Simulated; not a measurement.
# Geometry relaxation, with input and output: Be24Cl (part 1 of 2)

The run: geometry relaxation of Be24Cl (slab, 25 atoms in the cell). Method and program: DFT LDA, scalar-relativistic, plane waves, PAW, no spin polarisation.

The structure derives from an entry of the Crystallography Open Database. The input holds or restrains some coordinates. Forces given for the steps count only the free coordinates. Figures and captions count atoms from 1; the log counts them from 0 in places.

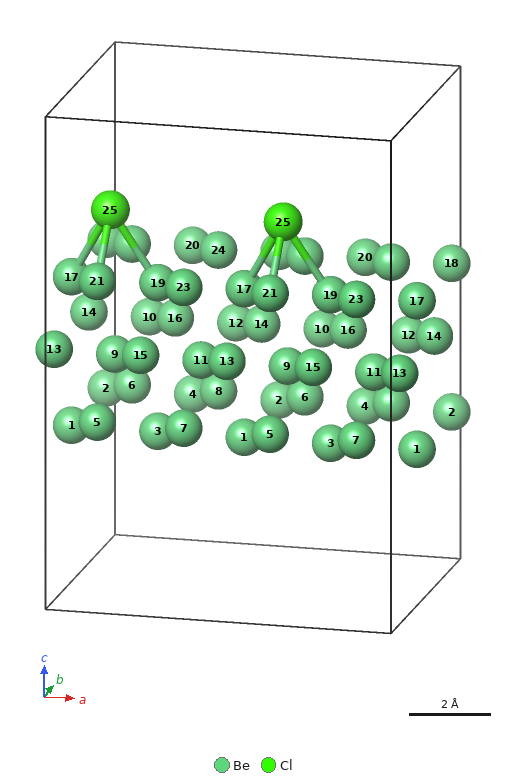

**Figure 1.** The structure as given in the input (ball-and-stick view of the 2 × 1 repeat of the cell, with the vacuum cut short, seen slightly off an axis; bonded neighbours outside the cell are drawn too; atoms are numbered from 1 in the order of the input). An atom can appear more than once, as a periodic image.

Input
```yaml
crystal:
  lattice:
    - [4.4524297778, 0.0, 0.0]
    - [0.0, 7.0331519559, 0.0]
    - [0.0, 0.0, 19.7998741415]
  atoms:
    - { symbol: Be, position: [0.0, 0.375, 0.2020214862] }
    - { symbol: Be, position: [0.0, 0.875, 0.2020214862] }
    - { symbol: Be, position: [0.5, 0.375, 0.2020214862] }
    - { symbol: Be, position: [0.5, 0.875, 0.2020214862] }
    - { symbol: Be, position: [0.25, 0.125, 0.2344789088] }
    - { symbol: Be, position: [0.25, 0.625, 0.2344789088] }
    - { symbol: Be, position: [0.75, 0.125, 0.2344789088] }
    - { symbol: Be, position: [0.75, 0.625, 0.2344789088] }
    - { symbol: Be, position: [0.25, 0.375, 0.2993937541] }
    - { symbol: Be, position: [0.25, 0.875, 0.2993937541] }
    - { symbol: Be, position: [0.75, 0.375, 0.2993937541] }
    - { symbol: Be, position: [0.75, 0.875, 0.2993937541] }
    - { symbol: Be, position: [0.0, 0.125, 0.3261495625] }
    - { symbol: Be, position: [0.0, 0.625, 0.3261495625] }
    - { symbol: Be, position: [0.5, 0.125, 0.3261495625] }
    - { symbol: Be, position: [0.5, 0.625, 0.3261495625] }
    - { symbol: Be, position: [0.0, 0.375, 0.3969669015] }
    - { symbol: Be, position: [0.0, 0.875, 0.3969669015] }
    - { symbol: Be, position: [0.5, 0.375, 0.3969669015] }
    - { symbol: Be, position: [0.5, 0.875, 0.3969669015] }
    - { symbol: Be, position: [0.25, 0.125, 0.4191882273] }
    - { symbol: Be, position: [0.25, 0.625, 0.4191882273] }
    - { symbol: Be, position: [0.75, 0.125, 0.4191882273] }
    - { symbol: Be, position: [0.75, 0.625, 0.4191882273] }
    - { symbol: Cl, position: [0.25, 0.3125, 0.4947726968] }
basis:
  ecutwfc: 420
kpoints:
  mp_grid: { grid: [6, 4, 1] }
hamiltonian:
  xc: lda
scf:
  occupations: { method: gaussian, width: 0.1 }
output:
  forces: true
  eigenvalues: true
relax:
  adjacent_minimum: "off"
  f_tol: 0.025
  max_steps: 16
  constraints:
    - { sites: [0, 1, 2, 3, 4, 5, 6, 7, 8, 9, 10, 11, 12, 13, 14, 15, 16, 17, 18, 19, 20, 21, 22, 23] }
    - { sites: [24], fix: xy }
efield:
  axis: 3
  dipole_correction: true
  ramp_width: 0.04
```

Launched with:
```bash
dft run input.yaml --threads 4 --pin off --max-ram 12288MiB --backend cpu --events-out ev --progress --plain --runs-dir out
```

Log
```
Engine: dft, x86_64-unknown-linux-gnu
Pseudopotentials: kind: paw
Pseudopotential: Be, paw, valence charge 2, recommended cutoff 420 eV (normal), Be.paw
Pseudopotential: Cl, paw, valence charge 7, recommended cutoff 420 eV (normal), Cl.paw
Functional definition: SPW92
  exchange = slater_x
  correlation = pw_c
Crystal: 25 atoms, lattice volume = 620.025 Å³
Basis set: ecut = 420 eV, 12079 PW (Γ)
Bands: 53, of which v1, the nominal top of the filled ones, is band 28 counted from 1 (27 counted from 0)
Symmetry: 2 space group operations
Space group: Pm (ITA 6), of the structure as read, at distance tolerance 8.5e-5 Å
k-points: 12 of 24 (time reversal used)
Non-local potential: Be, projectors of the file, l = 0: 2, l = 1: 2, l = 2: 1
Non-local potential: Cl, projectors of the file, l = 0: 2, l = 1: 2, l = 2: 2
PAW form: soft (Blöchl's): semilocal exchange-correlation on the pseudo side does not see the compensation charge
PAW frozen core: Be, regenerated for the run's functional, and the local potential with it (the file was generated under x = pbe(κ = 0.804, μ = 0.2195149727645171), c = pbe(β = 0.06672455060314922))
PAW frozen core: Cl, regenerated for the run's functional, and the local potential with it (the file was generated under x = pbe(κ = 0.804, μ = 0.2195149727645171), c = pbe(β = 0.06672455060314922))
PAW one-centre angular grid: Be, 110 points (default); XC on 64 Gauss nodes
PAW one-centre angular grid: Cl, 110 points (default); XC on 64 Gauss nodes
Initial density: superposition of atomic densities (neutral atoms: chi_scale 0, normalization atom), corrected by the library's trained network
Initial wavefunctions: pseudopotential atomic-orbital guess
Functional: x = slater, c = lda
SCF iter   1: F=—  HF=-3154.502456 eV  |F-HF|=—  |Δ(HF+E_count)|=         —  Δρ=3.60e-3  dr2=3.49e-1  ethr=1.77e-3  p=0.092 e·Å  D=2.68e-2 V/Å  ΔV_dip=-0.53 eV  dr2_dipole=1.18e-1  V_vac-E_F(+/−)=3.85/4.38 eV  ⟨swp⟩=12.2  Hψ=5407  notcnv=0  defer=116
efield: sawtooth ramp at fractional position 0.8284 (placed from the atoms, in the widest stretch of the axis that holds none; the zero of the levels goes with the place), width 0.0400; the density the first Hamiltonian is built on has a dipole p = 0.092 e·Å; the dipole correction subtracts the counter field D = 2.68e-2 V/Å, which shifts the + side's vacuum level by -0.53 eV against the − side's; the planar-averaged density in the ramp window peaks in size at 4.6e-5 e/Å³
preconditioner: auto → LDOS  [metal: Δε(μ)=0.069 eV  Ē_g=8.330 eV  σ=0.100 eV  W_gap=0.34  n_scr=72 (ndim 8)  ℏωp=10.9 eV  f_vac=0.556  D(μ)=3.89/eV (n_scr^D=12)  β→1.0]
SCF iter   2: F=—  HF=-3154.472734 eV  |F-HF|=—  |Δ(HF+E_count)|=   2.97e-2  Δρ=1.24e-3  dr2=4.69e-2  ethr=6.35e-4  p=0.030 e·Å  D=8.69e-3 V/Å  ΔV_dip=-0.17 eV  dr2_dipole=7.89e-3  V_vac-E_F(+/−)=4.37/4.54 eV  ⟨swp⟩=2.7  Hψ=1031  notcnv=0  defer=207
SCF iter   3: F=—  HF=-3154.466372 eV  |F-HF|=—  |Δ(HF+E_count)|=   6.36e-3  Δρ=3.67e-4  dr2=5.07e-3  ethr=8.52e-5  p=0.036 e·Å  D=1.06e-2 V/Å  ΔV_dip=-0.21 eV  dr2_dipole=4.77e-4  V_vac-E_F(+/−)=4.34/4.55 eV  ⟨swp⟩=2.6  Hψ=742  notcnv=0  defer=207
SCF iter   4: F=—  HF=-3154.465589 eV  |F-HF|=—  |Δ(HF+E_count)|=   7.83e-4  Δρ=9.51e-5  dr2=1.69e-4  ethr=9.22e-6  p=0.032 e·Å  D=9.41e-3 V/Å  ΔV_dip=-0.19 eV  dr2_dipole=1.46e-5  V_vac-E_F(+/−)=4.38/4.57 eV  ⟨swp⟩=2.5  Hψ=945  notcnv=0  defer=196
SCF iter   5: F=—  HF=-3154.465582 eV  |F-HF|=—  |Δ(HF+E_count)|=   7.26e-6  Δρ=2.85e-5  dr2=2.44e-5  ethr=3.08e-7  p=0.032 e·Å  D=9.31e-3 V/Å  ΔV_dip=-0.18 eV  dr2_dipole=2.20e-6  V_vac-E_F(+/−)=4.39/4.57 eV  ⟨swp⟩=2.0  Hψ=741  notcnv=0  defer=192
SCF iter   6: F=-3154.465580 eV  HF=-3154.465580 eV  |F-HF|=2.41e-8  |Δ(HF+E_count)|=   1.37e-6  Δρ=7.87e-6  dr2=6.80e-7  ethr=2.84e-8  p=0.032 e·Å  D=9.29e-3 V/Å  ΔV_dip=-0.18 eV  dr2_dipole=1.24e-8  V_vac-E_F(+/−)=4.39/4.57 eV  ⟨swp⟩=29.1  Hψ=5715  notcnv=0
SCF 1 converged in 6 iterations: F = -3154.465580 eV  dr2 = 6.80e-7
  greatest PAW one-centre occupation: 0.903 electrons in one spin orbital (limit 2), on the Cl atom at site 24 (counted from 0), in its partial waves of l = 0
relax step   1: F+E_penalty+E_count = -3154.46558043 eV  Δ(F+E_penalty+E_count) = +0.000e0 eV  max|allowed force component| = 6.606e-1 eV/Å  Δτ_max = 0.0000 Å  (6 SCF iters, dr2 threshold 1.56e-5 eV, accepted)
Initial density: handed on by an earlier stage of this run
Initial wavefunctions: those handed on with the density
iter 1 solved again at ethr=3.46e-5 eV; its pass at ethr=3.10e-3 eV (dr2=1.90e-2 eV) is discarded
SCF iter   1: F=—  HF=-3154.484936 eV  |F-HF|=—  |Δ(HF+E_count)|=         —  Δρ=7.14e-4  dr2=1.94e-2  ethr=3.46e-5  p=0.032 e·Å  D=9.29e-3 V/Å  ΔV_dip=-0.18 eV  dr2_dipole=7.54e-3  V_vac-E_F(+/−)=4.41/4.59 eV  ⟨swp⟩=1.6  Hψ=1589  notcnv=0  defer=199
efield: sawtooth ramp at fractional position 0.8284 (handed on by an earlier solve), width 0.0400; the density the first Hamiltonian is built on has a dipole p = 0.032 e·Å; the dipole correction subtracts the counter field D = 9.29e-3 V/Å, which shifts the + side's vacuum level by -0.18 eV against the − side's; the planar-averaged density in the ramp window peaks in size at 3.2e-7 e/Å³
preconditioner: auto → LDOS  [metal: Δε(μ)=0.069 eV  Ē_g=8.345 eV  σ=0.100 eV  W_gap=0.35  n_scr=72 (ndim 8)  ℏωp=10.9 eV  f_vac=0.547  D(μ)=4.04/eV (n_scr^D=12)  β→1.0]
SCF iter   2: F=—  HF=-3154.483088 eV  |F-HF|=—  |Δ(HF+E_count)|=   1.85e-3  Δρ=4.71e-4  dr2=2.46e-3  ethr=3.46e-5  p=0.016 e·Å  D=4.60e-3 V/Å  ΔV_dip=-0.09 eV  dr2_dipole=3.12e-4  V_vac-E_F(+/−)=4.48/4.57 eV  ⟨swp⟩=2.0  Hψ=683  notcnv=0  defer=199
SCF iter   3: F=—  HF=-3154.482619 eV  |F-HF|=—  |Δ(HF+E_count)|=   4.68e-4  Δρ=1.84e-4  dr2=4.85e-4  ethr=4.47e-6  p=0.020 e·Å  D=5.91e-3 V/Å  ΔV_dip=-0.12 eV  dr2_dipole=5.67e-5  V_vac-E_F(+/−)=4.46/4.57 eV  ⟨swp⟩=3.0  Hψ=798  notcnv=0  defer=199
SCF iter   4: F=—  HF=-3154.482502 eV  |F-HF|=—  |Δ(HF+E_count)|=   1.18e-4  Δρ=3.00e-5  dr2=1.86e-5  ethr=8.82e-7  p=0.019 e·Å  D=5.45e-3 V/Å  ΔV_dip=-0.11 eV  dr2_dipole=2.15e-6  V_vac-E_F(+/−)=4.47/4.57 eV  ⟨swp⟩=2.7  Hψ=785  notcnv=0  defer=199
SCF iter   5: F=-3154.482500 eV  HF=-3154.482501 eV  |F-HF|=9.42e-7  |Δ(HF+E_count)|=   1.02e-6  Δρ=9.48e-6  dr2=1.56e-6  ethr=3.38e-8  p=0.018 e·Å  D=5.32e-3 V/Å  ΔV_dip=-0.11 eV  dr2_dipole=2.45e-8  V_vac-E_F(+/−)=4.47/4.57 eV  ⟨swp⟩=19.7  Hψ=4362  notcnv=0
SCF 2 converged in 5 iterations: F = -3154.482500 eV  dr2 = 1.56e-6
relax step   2: F+E_penalty+E_count = -3154.48249977 eV  Δ(F+E_penalty+E_count) = -1.692e-2 eV  max|allowed force component| = 4.864e-1 eV/Å  Δτ_max = 0.0296 Å  (5 SCF iters, dr2 threshold 2.73e-5 eV, accepted)
SCF iter   1: F=—  HF=-3154.527459 eV  |F-HF|=—  |Δ(HF+E_count)|=         —  Δρ=2.14e-3  dr2=1.79e-1  ethr=3.05e-3  p=0.018 e·Å  D=5.32e-3 V/Å  ΔV_dip=-0.11 eV  dr2_dipole=6.92e-2  V_vac-E_F(+/−)=4.53/4.63 eV  ⟨swp⟩=2.2  Hψ=1141  notcnv=0  defer=208
efield: sawtooth ramp at fractional position 0.8284 (handed on by an earlier solve), width 0.0400; the density the first Hamiltonian is built on has a dipole p = 0.018 e·Å; the dipole correction subtracts the counter field D = 5.32e-3 V/Å, which shifts the + side's vacuum level by -0.11 eV against the − side's; the planar-averaged density in the ramp window peaks in size at 2.5e-7 e/Å³
preconditioner: auto → LDOS  [metal: Δε(μ)=0.046 eV  Ē_g=8.323 eV  σ=0.100 eV  W_gap=0.25  n_scr=72 (ndim 8)  ℏωp=10.9 eV  f_vac=0.545  D(μ)=4.86/eV (n_scr^D=16)  β→1.0]
SCF iter   2: F=—  HF=-3154.509381 eV  |F-HF|=—  |Δ(HF+E_count)|=   1.81e-2  Δρ=1.32e-3  dr2=1.41e-2  ethr=3.25e-4  p=-0.021 e·Å  D=-6.08e-3 V/Å  ΔV_dip=0.12 eV  dr2_dipole=3.10e-5  V_vac-E_F(+/−)=4.69/4.57 eV  ⟨swp⟩=2.3  Hψ=962  notcnv=0  defer=215
SCF iter   3: F=—  HF=-3154.507005 eV  |F-HF|=—  |Δ(HF+E_count)|=   2.38e-3  Δρ=7.35e-4  dr2=7.16e-3  ethr=2.57e-5  p=-0.017 e·Å  D=-4.83e-3 V/Å  ΔV_dip=0.10 eV  dr2_dipole=9.30e-4  V_vac-E_F(+/−)=4.67/4.58 eV  ⟨swp⟩=2.5  Hψ=811  notcnv=0  defer=215
SCF iter   4: F=—  HF=-3154.505245 eV  |F-HF|=—  |Δ(HF+E_count)|=   1.76e-3  Δρ=1.49e-4  dr2=4.84e-4  ethr=1.30e-5  p=-0.022 e·Å  D=-6.39e-3 V/Å  ΔV_dip=0.13 eV  dr2_dipole=7.50e-5  V_vac-E_F(+/−)=4.70/4.57 eV  ⟨swp⟩=2.0  Hψ=732  notcnv=0  defer=215
SCF iter   5: F=—  HF=-3154.505139 eV  |F-HF|=—  |Δ(HF+E_count)|=   1.06e-4  Δρ=6.16e-5  dr2=6.13e-5  ethr=8.80e-7  p=-0.024 e·Å  D=-6.99e-3 V/Å  ΔV_dip=0.14 eV  dr2_dipole=4.59e-6  V_vac-E_F(+/−)=4.71/4.57 eV  ⟨swp⟩=2.0  Hψ=705  notcnv=0  defer=215
SCF iter   6: F=-3154.505127 eV  HF=-3154.505129 eV  |F-HF|=1.72e-6  |Δ(HF+E_count)|=   1.01e-5  Δρ=1.07e-5  dr2=2.33e-6  ethr=2.69e-8  p=-0.025 e·Å  D=-7.24e-3 V/Å  ΔV_dip=0.14 eV  dr2_dipole=5.63e-8  V_vac-E_F(+/−)=4.72/4.57 eV  ⟨swp⟩=21.6  Hψ=5095  notcnv=0
SCF 3 converged in 6 iterations: F = -3154.505127 eV  dr2 = 2.33e-6
relax step   3: F+E_penalty+E_count = -3154.50512739 eV  Δ(F+E_penalty+E_count) = -2.263e-2 eV  max|allowed force component| = 5.253e-2 eV/Å  Δτ_max = 0.0870 Å  (6 SCF iters, dr2 threshold 1.48e-5 eV, accepted)
SCF iter   1: F=—  HF=-3154.505847 eV  |F-HF|=—  |Δ(HF+E_count)|=         —  Δρ=3.12e-4  dr2=3.78e-3  ethr=6.44e-5  p=-0.025 e·Å  D=-7.24e-3 V/Å  ΔV_dip=0.14 eV  dr2_dipole=1.48e-3  V_vac-E_F(+/−)=4.72/4.58 eV  ⟨swp⟩=2.2  Hψ=1047  notcnv=0  defer=75
efield: sawtooth ramp at fractional position 0.8284 (handed on by an earlier solve), width 0.0400; the density the first Hamiltonian is built on has a dipole p = -0.025 e·Å; the dipole correction subtracts the counter field D = -7.24e-3 V/Å, which shifts the + side's vacuum level by +0.14 eV against the − side's; the planar-averaged density in the ramp window peaks in size at 2.9e-7 e/Å³
preconditioner: auto → LDOS  [metal: Δε(μ)=0.040 eV  Ē_g=8.314 eV  σ=0.100 eV  W_gap=0.22  n_scr=72 (ndim 8)  ℏωp=10.9 eV  f_vac=0.545  D(μ)=4.82/eV (n_scr^D=16)  β→1.0]
SCF iter   2: F=—  HF=-3154.505485 eV  |F-HF|=—  |Δ(HF+E_count)|=   3.62e-4  Δρ=1.96e-4  dr2=3.26e-4  ethr=6.88e-6  p=-0.031 e·Å  D=-8.97e-3 V/Å  ΔV_dip=0.18 eV  dr2_dipole=5.02e-7  V_vac-E_F(+/−)=4.75/4.57 eV  ⟨swp⟩=2.4  Hψ=932  notcnv=0  defer=78
SCF iter   3: F=—  HF=-3154.505439 eV  |F-HF|=—  |Δ(HF+E_count)|=   4.63e-5  Δρ=1.10e-4  dr2=1.62e-4  ethr=5.93e-7  p=-0.030 e·Å  D=-8.76e-3 V/Å  ΔV_dip=0.17 eV  dr2_dipole=1.97e-5  V_vac-E_F(+/−)=4.75/4.57 eV  ⟨swp⟩=2.8  Hψ=852  notcnv=0  defer=78
SCF iter   4: F=—  HF=-3154.505402 eV  |F-HF|=—  |Δ(HF+E_count)|=   3.68e-5  Δρ=2.65e-5  dr2=1.46e-5  ethr=2.94e-7  p=-0.031 e·Å  D=-8.98e-3 V/Å  ΔV_dip=0.18 eV  dr2_dipole=2.23e-6  V_vac-E_F(+/−)=4.75/4.57 eV  ⟨swp⟩=2.1  Hψ=709  notcnv=0  defer=78
SCF iter   5: F=—  HF=-3154.505439 eV  |F-HF|=—  |Δ(HF+E_count)|=   3.67e-5  Δρ=9.63e-6  dr2=1.46e-6  ethr=2.65e-8  p=-0.031 e·Å  D=-9.08e-3 V/Å  ΔV_dip=0.18 eV  dr2_dipole=1.14e-7  V_vac-E_F(+/−)=4.75/4.57 eV  ⟨swp⟩=2.0  Hψ=656  notcnv=0  defer=78
SCF iter   6: F=-3154.505438 eV  HF=-3154.505438 eV  |F-HF|=6.39e-8  |Δ(HF+E_count)|=   2.65e-7  Δρ=1.85e-6  dr2=7.96e-8  ethr=1.82e-10  p=-0.031 e·Å  D=-9.12e-3 V/Å  ΔV_dip=0.18 eV  dr2_dipole=1.52e-9  V_vac-E_F(+/−)=4.75/4.57 eV  ⟨swp⟩=15.3  Hψ=4450  notcnv=0
SCF 4 converged in 6 iterations: F = -3154.505438 eV  dr2 = 7.96e-8
relax step   4: F+E_penalty+E_count = -3154.50543829 eV  Δ(F+E_penalty+E_count) = -3.109e-4 eV  max|allowed force component| = 1.144e-3 eV/Å  Δτ_max = 0.0123 Å  (6 SCF iters, accepted)
```

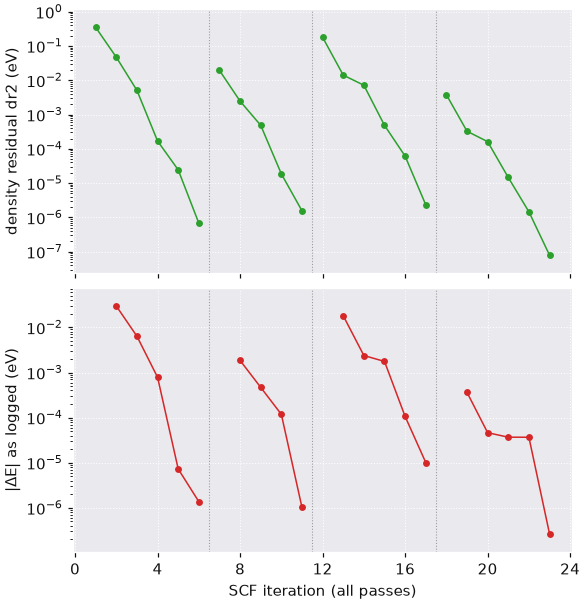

**Figure 2.** Convergence of the self-consistent field: density residual dr2 and size of the energy change against the SCF iteration. The dotted lines part the SCF passes of the relaxation: geometry steps, rejected trials and re-solves on a re-selected basis. The passes take 6, 5, 6 and 6 iterations.

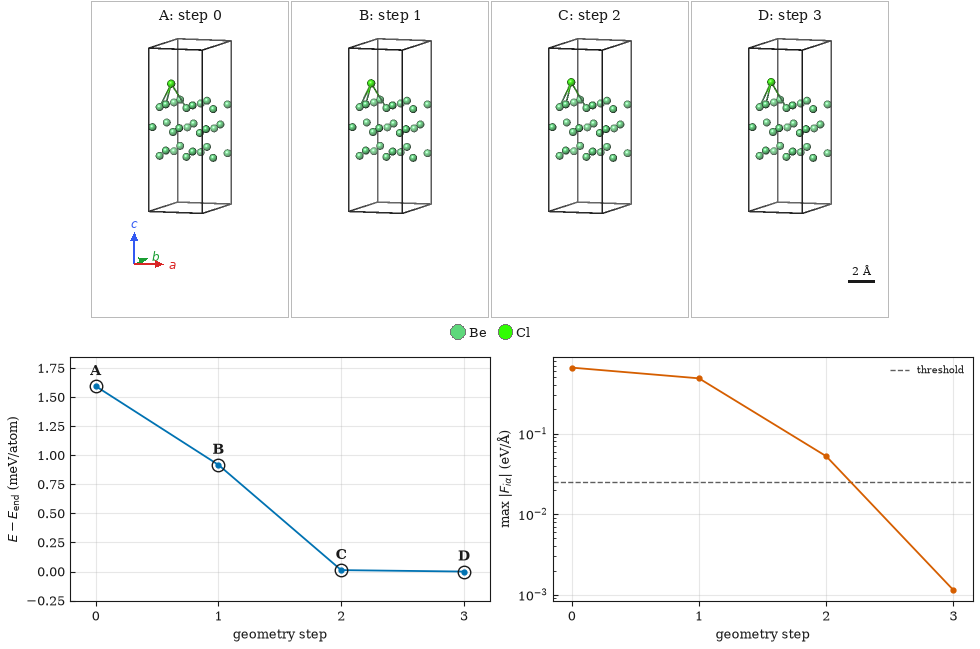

**Figure 3.** Frames of the restrained relaxation (ball-and-stick view of the cell of the calculation, with the vacuum cut short, seen slightly off an axis) above the curves, on which the letters mark them (the first geometry is step 0 here and step 1 in the log).

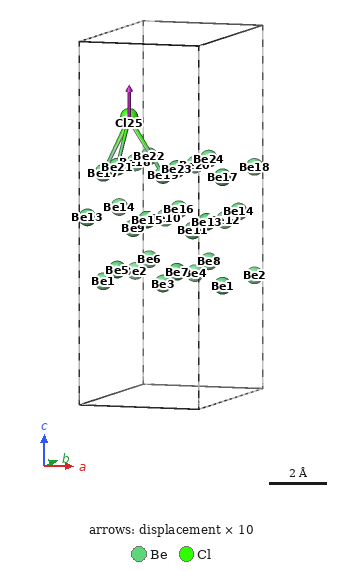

**Figure 4.** Start (faint) and end (solid) with the displacements as pink arrows, magnified 10 times (ball-and-stick view of the cell of the calculation, with the vacuum cut short, seen slightly off an axis). Cl25 moves most: 0.13 Å. Be stays in place. The lattice vectors keep their values. Among the contacts that change: Be17–Cl25 2.276 → 2.387 Å, Be21–Cl25 1.995 → 2.093 Å. Among the angles that change: Be17–Cl25–Be19 58.5° → 55.6°. After 3 geometry steps the energy has fallen by 1.6 meV per atom. The largest force component goes from 0.66 to 0.0011 eV/Å. (Atoms are counted from 1 in the order of the input.)

Time and hardware: the LDA relaxation behind this (25 atoms in its input) took 26 s of wall time on 4 threads of Intel Xeon Platinum 8488C (Sapphire Rapids), with a peak memory of 1.2 GiB. The host was shared with other jobs. The program was a development build.
